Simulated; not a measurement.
# Atoms in Li₂H₂SO₅

Li₂H₂SO₅ in the monoclinic space group P2₁, with a = 5.453 Å, b = 4.824 Å, c = 8.134 Å and β = 107.0°. Cell and atoms were relaxed with r²SCAN.

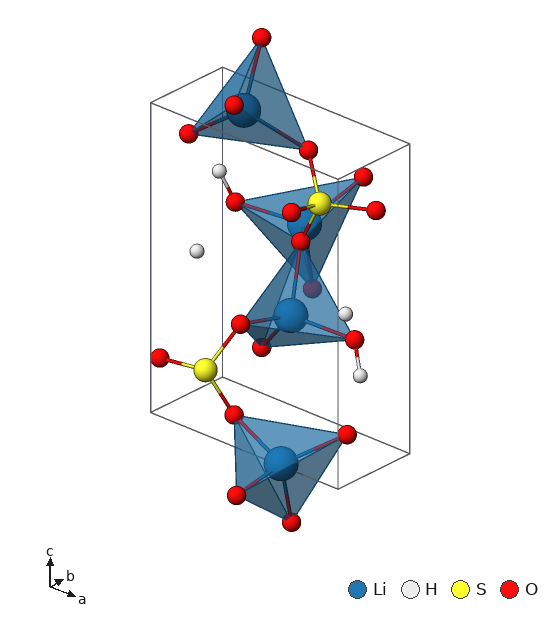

The Li atoms sit inside the shaded polyhedra. The frame is the conventional cell. Atoms beyond the cell are drawn where they complete the neighbours of those inside.

Around each Li lie four O, at the corners of a distorted tetrahedron, 1.91–1.98 Å away. Each H has one O neighbour, 0.97 Å away. Each S has four O neighbours, 1.47–1.48 Å away, at the corners of a tetrahedron. The LiO₄ tetrahedra share corners with one another. No two SO₄ tetrahedra have an atom in common. Taken together, the bonds run through the whole crystal in three dimensions.

With 2 formula units in a cell of 204.6 Å³ the density is 2.08 g/cm³.

The run (cell relaxation, r2SCAN, Li2H2SO5, 20 atoms, k-mesh 4×4×3, cutoff 500 eV) took 68 s on 4 threads of Arm Neoverse V2, shared host.
